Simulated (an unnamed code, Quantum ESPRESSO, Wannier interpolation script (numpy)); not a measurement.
# NbTe2: spin Hall conductivity from Wannier functions, part 2 of 2

Aim: the intrinsic spin Hall conductivity of NbTe2 and its change with filling.

unnamed code; PBE, plane waves, spinors with spin–orbit coupling; Wannier interpolation.

So far. Step 2 (Self-consistent run): The moments are lost. Step 3 (Overlaps and projections): The run wrote the overlaps, projections and energies for the next step.

**4. Berry-phase sums**

Level of this step: Wannier interpolation of PBE plane-wave DFT on spinors with spin-orbit coupling, norm-conserving fully relativistic potentials; rigid bands, intrinsic parts; majority spin along the axis (Wannier interpolation script (numpy)).

Now the model is summed over the zone. Several meshes show the convergence; the finer ones use the symmetry of the state to skip equivalent points.

A script picks the subspace from the projections, lowers the spread by a short descent, and takes spin and orbital operators from the orthonormalised projections. Pairs of states closer than 0.02 eV are damped in the spin and orbital sums (the key broadening serves the optics alone). Meshes are rounded to multiples of the Wannier mesh, and the results are averaged over the point group, which imposes its zeros and equalities. The tops of the windows are set anew from the energies on the Wannier mesh. Vectors are given as (σ_yz, σ_zx, σ_xy). The axis is that of the majority spin, which the programs print as a positive magnetization (up less down electrons); the magnetic moment of electrons points against their spin, so papers that count along it give the other sign.

File berry.in:

```
seed = w
model = projections
fermi_energy = 10.97589
temperature = 300
threads = 4
electrons = 17
meshes = 24 24 18  56 56 42  84 84 63
reduce_mesh = true
outer_window = -1.7 22.04
frozen_window = -1.7 13.98
subspace_iterations = 15
spread_steps = 150
start = atomic
broadening = 0.05
bands_file = bands.tsv
path = 0 0 0  0.5 -0 0  0.33333333 0.33333333 0  0 0 0  0 0 0.5  0.5 -0 0.5
check_window = 1.5
```

The run is started by

```
> python berry.py berry.in
```

Log:

```text
Wannier interpolation of Berry-phase quantities

 bands 74, functions 28, k-points 48 (4 4 3), neighbours 8
 states in the outer window: 38 to 44; frozen: 22 to 24
 subspace: Omega_I = 46.4007 A^2 after 15 iterations; least singular value of the projections 2.95e-01; spread descent 129 steps; share on the trial orbitals 0.9855
 total spread 55.5450 A^2
   n      centre (A)                     spread (A^2)
   1    0.0000    0.0000    0.0000     4.2986
   2    0.0000    0.0000    0.0000     4.2986
   3    0.0000    0.0000    0.0000     1.8364
   4    0.0000    0.0000    0.0000     1.8364
   5    0.0000    0.0000    0.0000     1.6970
   6    0.0000    0.0000    0.0000     1.6970
[...]
sums are averaged over 24 operations of the point group (12 with time reversal)
 Fermi level of the model for 17 electrons at 300 K: 10.9508 eV (-25 meV from the typed one)

 bands on the path within 1.5 eV of the Fermi level: miss against the run's own, r.m.s. 15.3 meV, largest 58 meV (1218 levels)
 model ready after 10 s

 anomalous Hall conductivity at the Fermi level (S/cm)
   mesh            T = 0: yz          zx          xy    |  T: yz          zx          xy       seconds   points summed
   24   24   18          0.0         0.0         0.0  |         0.0         0.0         0.0       4.5     10368
   56   56   42          0.0         0.0         0.0  |         0.0         0.0         0.0       6.1     13824
   84   84   63          0.0         0.0         0.0  |         0.0         0.0         0.0      18.5     43104
 mesh 24 24 18: spin Hall z:xy x:yz y:zx    -109.8    -126.7    -120.9; orbital    -164.3     500.1    1433.5; Nernst   0.000   0.000   0.000
 mesh 56 56 42: spin Hall z:xy x:yz y:zx    -100.5    -126.3    -120.1; orbital    -170.7     498.9    1436.9; Nernst   0.000   0.000   0.000
 mesh 84 84 63: spin Hall z:xy x:yz y:zx     -99.3    -126.3    -120.1; orbital    -170.9     498.8    1437.5; Nernst   0.000   0.000   0.000
 largest part removed by the averaging on the shifted mesh 24 24 18 (noise of model and mesh): ahc 0, shc 47, ohc 31

 at the Fermi level, T = 300 K: states below 17.000, density of states 2.225 /eV a cell
[...]
plasma energies xx yy zz (eV):    3.935    3.935    2.284
[...]
spin Hall conductivity ((hbar/e) S/cm); rows current, columns field
   x       -30.7        0.0        0.0
             0.0       30.7     -126.3
             0.0      120.1        0.0
   y         0.0       30.7      126.3
            30.7        0.0        0.0
          -120.1        0.0        0.0
   z         0.0      -99.3        0.0
            99.3        0.0        0.0
             0.0        0.0        0.0
 orbital (atom-centred) Hall conductivity ((hbar/e) S/cm); rows current, columns field
   x      -602.9        0.0        0.0
             0.0      602.9      498.8
             0.0    -1437.5        0.0
   y         0.0      602.9     -498.8
           602.9        0.0        0.0
          1437.5        0.0        0.0
   z         0.0     -170.9        0.0
           170.9        0.0        0.0
             0.0        0.0        0.0
[...]
done after 39 s
```

Run time: 40 s. Hardware: 4 threads of Arm Neoverse V1, shared host; peak memory 0.22 GiB; 2.3 min of CPU time.

Counting electrons on the dense mesh moves the Fermi energy by -25 meV from the typed one; the mesh and smearing of the self-consistent run and the miss of the model all enter. All sums of the script use the moved value.

The model follows the run's bands within 1.5 eV of the Fermi energy to 15 meV r.m.s. and 58 meV at worst, inside the 50 and 400 meV that were set as limits.

Wannier model against the run's bands. Electronic bands along the path, in eV, zero at the Fermi level of the self-consistent run; # counts the bands kept:

```csv
point,#9,#10,#11,#12,#13,#14,#15,#16
Γ,-0.48,-0.48,-0.02,-0.02,-0.02,-0.02,0.69,0.69
M,-2.44,-2.44,-0.89,-0.89,-0.78,-0.78,1.32,1.32
K,-2.65,-2.65,-2.57,-2.57,1.09,1.09,1.18,1.18
Γ,-0.48,-0.48,-0.02,-0.02,-0.02,-0.02,0.69,0.69
A,-0.05,-0.05,-0.02,-0.02,0.41,0.41,0.41,0.41
L,-1.61,-1.61,-1.14,-1.14,-0.59,-0.59,1.32,1.32
```

The same for DFT:

```csv
point,#9,#10,#11,#12,#13,#14,#15,#16
Γ,-0.48,-0.48,-0.02,-0.02,-0.02,-0.02,0.69,0.69
M,-2.44,-2.44,-0.89,-0.89,-0.78,-0.78,1.32,1.32
K,-2.69,-2.69,-2.56,-2.56,1.04,1.04,1.22,1.22
Γ,-0.48,-0.48,-0.02,-0.02,-0.02,-0.02,0.69,0.69
A,-0.05,-0.05,-0.02,-0.02,0.41,0.41,0.42,0.42
L,-1.62,-1.62,-1.14,-1.14,-0.57,-0.57,1.32,1.32
```

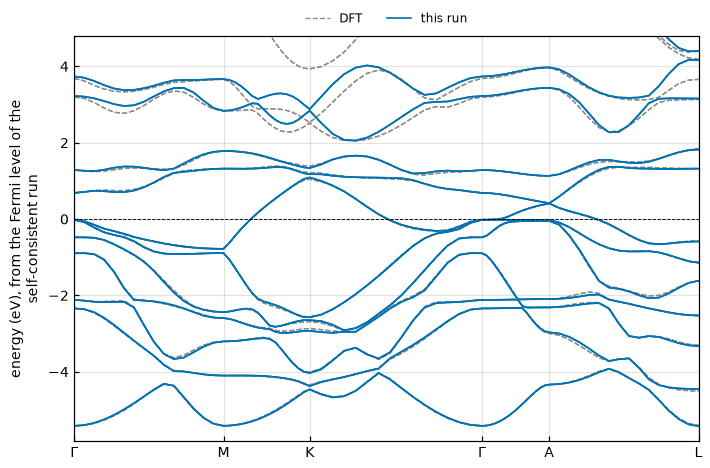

Electronic bands along the path; dashed: DFT.

On the meshes from coarse to fine the spin Hall component z:xy at 300 K reads -110, -100 and -99 (hbar/e) S/cm. The last step changes it by about 1 %.

T = 300 K, mesh [84, 84, 63]. Table of spin Hall conductivity by shift of the Fermi energy, zero at the neutral filling; values in (hbar/e) S/cm:

```csv
shift of the Fermi energy (eV),z:xy,x:yz,y:zx
-1.50,-264,-112,-59.8
-1.25,-150,-104,-71.9
-1.00,-141,-189,-174
-0.75,-578,-690,-684
-0.50,-197,-277,-232
-0.25,-202,-213,-153
0.00,-99.3,-126,-120
0.25,-29.3,-19.6,-29.2
0.50,-234,33,35.7
0.75,-258,-43.4,-10.3
1.00,-122,13.6,-14.4
1.25,-43.8,30.2,15
1.50,-92.3,73.1,120
```

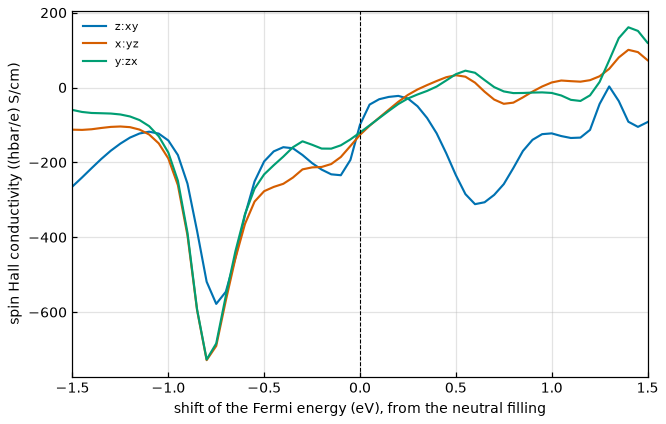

Spin Hall conductivity against shift of the Fermi energy.

Lorentzian half width 0.05 eV; sound only where both levels lie in the frozen window. Interband conductivity against photon energy:

```csv
photon energy (eV),Re xx = Re yy (S/cm),Re zz (S/cm)
0.000,306,109
0.500,1676,170
1.000,2443,971
1.500,3809,951
2.000,2958,1319
2.500,3008,1834
3.000,3979,3603
3.500,5668,8350
4.000,5723,6793
4.500,6101,6781
5.000,5820,5630
5.500,4897,4147
6.000,3528,4608
```

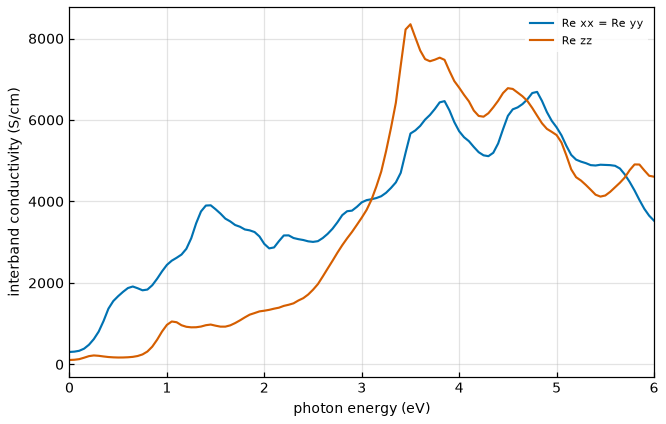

Interband conductivity, plotted against photon energy.

**5. A check by hand**

The volume an atom is 28.56 Å³, and its cube root, d = 3.06 Å, serves as a length scale. One conductance quantum over that length gives (e²/h)/d = 3.874×10⁻⁵ S / 3.06×10⁻⁸ cm = 1266 S/cm. The computed -99 (ħ/e) × S/cm is -0.08 of that. For a sample with a resistivity of 50 μΩ cm (σ = 2×10⁴ S/cm, a value assumed for the example) the spin Hall angle, θ = (2e/ħ) σ_s/σ, would be 2 × -99/20000 = -0.99 %; authors who leave out the factor 2 quote half of that.

**6. Results**

| Property | Result |
| --- | --- |
| state | non-magnetic |
| spin Hall conductivity z:xy (spin:current,field) at 300 K | -99 (hbar/e) S/cm |
| Wannier functions | 28, miss along the path 15 meV r.m.s. near the Fermi energy |

The spin Hall conductivity z:xy is -99 (hbar/e) S/cm, a small value. Within ±1.0 eV this spin Hall component is largest in size, about -578, with the Fermi energy shifted by -0.75 eV; away from zero shift the mesh wasn't checked. Only the intrinsic part is computed; wherever there are carriers, scattering adds side-jump and skew parts of either sign. The typed moments were lost or fell under 0.15 μB, so the values are those of a state taken as non-magnetic. The cell comes from a database of computed structures and need not be a phase that has been made.

[Logs and program files are shortened in this print: banners, set-up blocks, solver, clock and traceback lines can be left out without a mark of their own.]

[Logs are printed without paths, hosts, clocks, repeated set-up lines and the standing remarks that a program may print on its own settings, such as how far it seeks lower states.]

[Hosts, paths, dates, database ids (printed as entryN), source tags and the programs' standing remarks are cut or masked in the printed files.]

[Where a cell is said to come from a database of computed structures, the database is the Materials Project.]

[Lattice constants of own cells that a recipe calls measured were typed without a cited source.]

[This study's Quantum ESPRESSO runs used version 7.5.]
